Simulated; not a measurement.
**YSi2: the spin part of the Knight shift**

Aim: the contact shift that conduction electrons give to the nuclei of YSi2, and how far it is converged.

Method: DFT, PBE, plane-wave PAW, default files (PAW set soft_2), collinear spin, scalar-relativistic.

## 1. Starting point

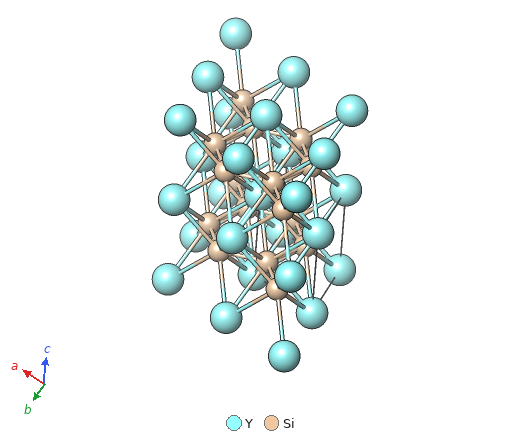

The cell as given, from a free direction (yttrium teal, silicon light orange). 2×2×2 cells are drawn. Some periodic images of atoms are drawn too.

The cell is an entry of the Crystallography Open Database; it need not be the form that is stable at ambient conditions.

## 2. The crystal in a Zeeman field

A field acting on the spins alone polarises the electrons at the Fermi level, and through exchange the cores. The spin density that this leaves at a nucleus gives the contact field (2μ₀/3) μB ρ_s, and its ratio to B is the isotropic contact shift K; the spin-dipolar anisotropy is not included. The field, 300 T, is far above laboratory fields so that the moment stands clear of numerical noise; it splits the spins by 35 meV, against a smearing of 100 meV. The net moment comes from states near the Fermi level, so the mesh must be dense.

input.yaml

```yaml
crystal:
  lattice:
    - [3.85, 0.0, 0.0]
    - [-1.925, 3.3341978046, 0.0]
    - [0.0, 0.0, 4.14]
  atoms:
    - { symbol: "Y", position: [0.0, 0.0, 0.0] }
    - { symbol: Si, position: [0.6666666667, 0.3333333333, 0.5] }
    - { symbol: Si, position: [0.3333333333, 0.6666666667, 0.5] }
kpoints:
  mp_grid: { grid: [13, 13, 11] }
scf:
  lower_state_search: "off"
  occupations: { method: fermi_dirac, width: 0.1 }
  convergence: { dr2_threshold: 1.0e-10 }
hamiltonian:
  xc: pbe
output:
  efg: { contact_densities: true }
  forces: false
  dos: { de: 0.02 }
  write_density: true
  write_potential: true
  elf: true
  volumetric_format: npy
magnetization:
  spin_polarized: true
  magnetic_field: 300
```

Launch:

```sh
> dft run input.yaml --threads 4 --pin off --max-ram 8192MiB --backend cpu --events-out ev --progress --plain --runs-dir out
```

Numbers of over 12 decimals in the logs are rounded to 6 here.

The log of the run:

```text
[a pick of lines, long numbers rounded; other set-up, energy and force rows are left out]
Functional definition: PBE
Basis set: ecut = 420 eV, 1057 PW (Γ)
Symmetry: 24 space group operations
k-points: 126 of 1859
SCF iter   1: F=—  HF=-5120.434261 eV  |F-HF|=—  |Δ(HF+E_count)|=         —  Δρ=2.21e-2 (↑2.20e-2 ↓2.21e-2)  dr2=2.62e-1  dr2_m=1.52e-1  M=1.804 μB ∫|m|=1.804 μB  ethr=1.36e-3  ⟨swp⟩=1.0  Hψ=26059  notcnv=0
SCF iter   2: F=—  HF=-5121.499528 eV  |F-HF|=—  |Δ(HF+E_count)|=         —  Δρ=1.86e-2 (↑1.85e-2 ↓1.86e-2)  dr2=2.61e-1  dr2_m=8.47e-2  M=0.465 μB ∫|m|=0.465 μB  β_m=0.30  ethr=1.36e-3  ⟨swp⟩=2.0  Hψ=4500  notcnv=0
preconditioner: auto → none  [metal: Δε(μ)=0.003 eV  Ē_g=7.849 eV  σ=0.100 eV  W_gap=0.01  n_scr=8 (ndim 8)  ℏωp=16.9 eV  f_vac=0.000  D(μ)=1.38/eV (n_scr^D=8)  sad-step TF]
SCF iter   3: F=—  HF=-5121.544665 eV  |F-HF|=—  |Δ(HF+E_count)|=   4.51e-2  Δρ=1.43e-2 (↑1.42e-2 ↓1.43e-2)  dr2=1.53e-1  dr2_m=4.92e-2  M=0.375 μB ∫|m|=0.375 μB  β_m=0.30  ethr=1.36e-3  ⟨swp⟩=1.0  Hψ=3533  notcnv=0
SCF iter   4: F=—  HF=-5121.556397 eV  |F-HF|=—  |Δ(HF+E_count)|=   1.17e-2  Δρ=7.59e-3 (↑7.59e-3 ↓7.57e-3)  dr2=7.47e-4  dr2_m=2.77e-2  M=0.303 μB ∫|m|=0.303 μB  β_m=0.30  ethr=8.07e-4  ⟨swp⟩=2.7  Hψ=5928  notcnv=0
SCF iter   5: F=—  HF=-5121.581906 eV  |F-HF|=—  |Δ(HF+E_count)|=   2.55e-2  Δρ=5.85e-3 (↑5.84e-3 ↓5.85e-3)  dr2=3.47e-4  dr2_m=1.65e-2  M=0.247 μB ∫|m|=0.247 μB  β_m=0.30  ethr=3.93e-6  ⟨swp⟩=2.1  Hψ=5716  notcnv=0
SCF iter   6: F=—  HF=-5121.597254 eV  |F-HF|=—  |Δ(HF+E_count)|=   1.53e-2  Δρ=4.52e-3 (↑4.50e-3 ↓4.52e-3)  dr2=3.40e-5  dr2_m=9.88e-3  M=0.203 μB ∫|m|=0.203 μB  β_m=0.30  ethr=1.83e-6  ⟨swp⟩=2.0  Hψ=5329  notcnv=0
SCF iter   7: F=—  HF=-5121.607071 eV  |F-HF|=—  |Δ(HF+E_count)|=   9.82e-3  Δρ=3.50e-3 (↑3.49e-3 ↓3.50e-3)  dr2=3.92e-6  dr2_m=5.95e-3  M=0.168 μB ∫|m|=0.168 μB  β_m=0.30  ethr=1.79e-7  ⟨swp⟩=2.0  Hψ=6119  notcnv=0
SCF iter   8: F=—  HF=-5121.613152 eV  |F-HF|=—  |Δ(HF+E_count)|=   6.08e-3  Δρ=2.72e-3 (↑2.72e-3 ↓2.72e-3)  dr2=1.26e-6  dr2_m=3.61e-3  M=0.140 μB ∫|m|=0.140 μB  β_m=0.30  ethr=2.07e-8  ⟨swp⟩=3.0  Hψ=7353  notcnv=0
SCF iter   9: F=—  HF=-5121.616918 eV  |F-HF|=—  |Δ(HF+E_count)|=   3.77e-3  Δρ=2.13e-3 (↑2.12e-3 ↓2.13e-3)  dr2=1.98e-6  dr2_m=2.20e-3  M=0.119 μB ∫|m|=0.119 μB  β_m=0.62  ethr=6.64e-9  ⟨swp⟩=3.0  Hψ=7518  notcnv=0
SCF iter  10: F=—  HF=-5121.623139 eV  |F-HF|=—  |Δ(HF+E_count)|=         —  Δρ=2.63e-4 (↑2.56e-4 ↓2.63e-4)  dr2=2.52e-6  dr2_m=3.26e-5  M=0.026 μB ∫|m|=0.026 μB  β_m=0.65  ethr=6.64e-9  ⟨swp⟩=8.1  Hψ=23762  notcnv=0
SCF iter  11: F=—  HF=-5121.623198 eV  |F-HF|=—  |Δ(HF+E_count)|=   5.88e-5  Δρ=1.39e-4 (↑1.39e-4 ↓1.34e-4)  dr2=1.60e-6  dr2_m=8.95e-6  M=0.030 μB ∫|m|=0.030 μB  β_m=0.82  ethr=6.64e-9  ⟨swp⟩=2.0  Hψ=7580  notcnv=0
SCF iter  12: F=—  HF=-5121.623226 eV  |F-HF|=—  |Δ(HF+E_count)|=   2.79e-5  Δρ=6.05e-5 (↑4.86e-5 ↓6.05e-5)  dr2=1.45e-5  dr2_m=4.95e-7  M=0.034 μB ∫|m|=0.034 μB  β_m=0.63  ethr=6.64e-9  ⟨swp⟩=3.1  Hψ=7222  notcnv=0
SCF iter  13: F=—  HF=-5121.623223 eV  |F-HF|=—  |Δ(HF+E_count)|=   2.83e-6  Δρ=1.11e-5 (↑1.11e-5 ↓1.10e-5)  dr2=5.36e-9  dr2_m=5.91e-8  M=0.035 μB ∫|m|=0.035 μB  β_m=0.77  ethr=6.64e-9  ⟨swp⟩=2.0  Hψ=6118  notcnv=0
SCF iter  14: F=—  HF=-5121.623223 eV  |F-HF|=—  |Δ(HF+E_count)|=   2.55e-7  Δρ=3.75e-6 (↑3.75e-6 ↓3.35e-6)  dr2=4.09e-9  dr2_m=5.68e-9  M=0.036 μB ∫|m|=0.036 μB  β_m=0.79  ethr=2.82e-11  ⟨swp⟩=3.0  Hψ=7369  notcnv=0
SCF iter  15: F=—  HF=-5121.623223 eV  |F-HF|=—  |Δ(HF+E_count)|=   2.69e-8  Δρ=5.73e-7 (↑4.90e-7 ↓5.73e-7)  dr2=2.04e-11  dr2_m=1.34e-10  M=0.036 μB ∫|m|=0.036 μB  β_m=0.88  ethr=1.00e-12  ⟨swp⟩=1.6  Hψ=12390  notcnv=0
SCF iter  16: F=-5121.623223 eV  HF=-5121.623223 eV  |F-HF|=1.46e-11  |Δ(HF+E_count)|=  5.37e-10  Δρ=1.23e-7 (↑1.23e-7 ↓8.54e-8)  dr2=4.14e-12  dr2_m=4.45e-12  M=0.036 μB ∫|m|=0.036 μB  β_m=0.90  ethr=1.00e-12  ⟨swp⟩=3.0  Hψ=8230  notcnv=0
SCF iter  17: F=-5121.623223 eV  HF=-5121.623223 eV  |F-HF|=9.09e-13  |Δ(HF+E_count)|=  2.18e-11  Δρ=2.49e-8 (↑2.11e-8 ↓2.49e-8)  dr2=1.31e-13  dr2_m=2.32e-13  M=0.036 μB ∫|m|=0.036 μB  β_m=0.92  ethr=1.00e-12  ⟨swp⟩=1.0  Hψ=8355  notcnv=0
SCF iter  18: F=-5121.623223 eV  HF=-5121.623223 eV  |F-HF|=9.09e-13  |Δ(HF+E_count)|=  1.82e-12  Δρ=7.65e-9 (↑7.65e-9 ↓7.49e-9)  dr2=5.27e-15  dr2_m=2.68e-14  M=0.036 μB ∫|m|=0.036 μB  ethr=1.00e-12  ⟨swp⟩=1.0  Hψ=8064  notcnv=0
SCF converged after 18 iterations
Magnetization: 0.0357 μB (9.5178 up, 9.4822 down)
Absolute magnetization: 0.0357 μB (∫|ρ↑−ρ↓|, with the PAW one-centre terms)
Per-site moments (μB) at R_I (Å): [(0.00710457, 1.252923), (0.00389542, 0.916904), (0.00389542, 0.916904)]
Free energy (F): -5121.623223 eV
Fermi energy:    12.067571 eV
--- PAW observables at the nuclei: V_zz in 10²¹ V/m², potentials from the cell's mean, atoms counted from 1 ---
  atom   1  Y  V_zz =    -0.600875   η = 0.0000   by run symmetry: allowed
            electrostatic potential = -5717.460924 V   contact ρ = 443884.120763 e/Å³   contact ρ_s (e/Å³): all electrons +0.024015, valence +0.024182
  atom   2  Si V_zz =    -0.765108   η = 0.0000   by run symmetry: allowed
            electrostatic potential = -1364.458361 V   contact ρ = 12809.630916 e/Å³   contact ρ_s (e/Å³): all electrons +0.076723, valence +0.076465
  atom   3  Si V_zz =    -0.765108   η = 0.0000   by run symmetry: allowed
            electrostatic potential = -1364.458361 V   contact ρ = 12809.630916 e/Å³   contact ρ_s (e/Å³): all electrons +0.076723, valence +0.076465
--- Band table (eV; the first three rows and the last of 252) ---
  k-point 0 ↑: bands = ["-30.5394", "-10.6433", "-10.4951", "-10.4951", "-0.8787", "8.6498", "8.6498", "8.8643", "10.0424", "12.0377", "13.2040", "13.2040", "14.5682", "14.5682"]
  k-point 1 ↑: bands = ["-30.5390", "-10.6568", "-10.4942", "-10.4942", "-0.8146", "8.2888", "8.6930", "8.6930", "10.6137", "12.0915", "12.7888", "12.7888", "15.0670", "15.0670"]
  k-point 2 ↑: bands = ["-30.5380", "-10.6927", "-10.4919", "-10.4919", "-0.6358", "7.4023", "8.8168", "8.8168", "11.5189", "12.1698", "12.1698", "12.2485", "14.3877", "14.3877"]
  k-point 125 ↓: bands = ["-30.4744", "-10.6582", "-10.6460", "-10.6064", "2.2926", "2.9592", "6.4636", "8.8189", "9.0871", "13.5717", "14.9015", "15.4504", "15.7476", "16.3997"]
```

The job ended after 7.5 s (4 threads of Arm Neoverse V2, shared host; peak memory 0.47 GiB).

The moment is 0.0357 μB a cell, a spin susceptibility of 22.1 × 10⁻⁶ emu per mole of atoms. With 7.769 T for 1 e/Å³:

```
site  nucleus  contact shift (ppm)  from valence states  rest (mostly cores)
   Y      89Y                  622                  626                 -4.3
  Si     29Si                 1990                 1980                  6.7
```

The split depends on the files: semicore shells that they treat as valence count in the first part.

## 3. Is the response linear?

The shift is a ratio that holds only while the moment grows in step with the field, so the field is doubled.

input.yaml, as its differences from that of step 2:

```diff
@@ -20,9 +20,4 @@
   forces: false
-  dos: { de: 0.02 }
-  write_density: true
-  write_potential: true
-  elf: true
-  volumetric_format: npy
 magnetization:
   spin_polarized: true
-  magnetic_field: 300
+  magnetic_field: 600
```

The log of the run:

```text
[a pick of lines, long numbers rounded; other set-up, energy and force rows are left out]
[...]
Basis set: ecut = 420 eV, 1057 PW (Γ)
[... 1 set-up line as in the run before ...]
k-points: 126 of 1859
[...]
SCF converged after 19 iterations
Magnetization: 0.0712 μB (9.5356 up, 9.4644 down)
Absolute magnetization: 0.0712 μB (∫|ρ↑−ρ↓|, with the PAW one-centre terms)
Per-site moments (μB) at R_I (Å): [(0.014190, 1.252923), (0.00777486, 0.916904), (0.00777486, 0.916904)]
Free energy (F): -5121.624152 eV
Fermi energy:    12.068624 eV
[...]
atom   1  Y  V_zz =    -0.590406   η = 0.0000   by run symmetry: allowed
[...]
atom   2  Si V_zz =    -0.766086   η = 0.0000   by run symmetry: allowed
[...]
atom   3  Si V_zz =    -0.766086   η = 0.0000   by run symmetry: allowed
[...]
```

Wall time 6.6 s (4 threads); peak memory 0.46 GiB.

The moment goes from 0.0357 to 0.0712 μB, a factor of 2.00, and the shift of Y from 622 to 630 ppm. The response is linear on all sites, to 3 % of the larger of shift and valence part or 3 ppm; the largest move is +8 ppm, on Y.

## 4. How settled the numbers are

Each row names what differs in the settings from the first run, the PAW files staying the same unless named (PBE, default files (PAW set soft_2), mesh 13×13×11, fermi dirac smearing of 0.1 eV, cutoff 420 eV, 300 T). Shifts in ppm; times on 4 threads of Arm Neoverse V2, shared host.

```
               run   time  χ_s (10⁻⁶ emu/mol)     Y    Si
         first run  7.5 s                22.1   622  1990
        mesh 7×7×6  2.3 s                18.9  1310  1890
    volume × 0.960  5.9 s                22.2   509  1930
fermi dirac 0.2 eV  6.2 s                20.3   913  1900
```

## 5. Summary of results

```yaml
89y_contact_shift: 622 ppm
29si_contact_shift: 1990 ppm
spin_susceptibility: 22.1 × 10⁻⁶ emu per mole of atoms
```

**Reading.** The spin part of the Knight shift is 622 ppm on Y and 1990 ppm on Si in the first run. For its size, with shifts under 60 ppm counted as 60, Y moves most with the settings. Widening the smearing to 0.2 eV changes the shift of Y by +47 %. No row of the table has a finer mesh on this cell, so the value may still hold a sampling error; the coarser mesh 7×7×6 differs by +110 % on Y. Over the rows of this table on the first cell the shift spans 622 to 1310 ppm on Y and 1890 to 1990 ppm on Si. 1 further run of this session (failed, refused or on trial settings) is not shown. The orbital shift is left out; on d- and f-block metals such as Y it can be large.

[Logs are printed without paths, hosts, clocks, repeated set-up lines and the standing remarks that a program may print on its own settings, such as how far it seeks lower states.]

[Hosts, paths, dates, database ids (printed as entryN), source tags and the programs' standing remarks are cut or masked in the printed files.]
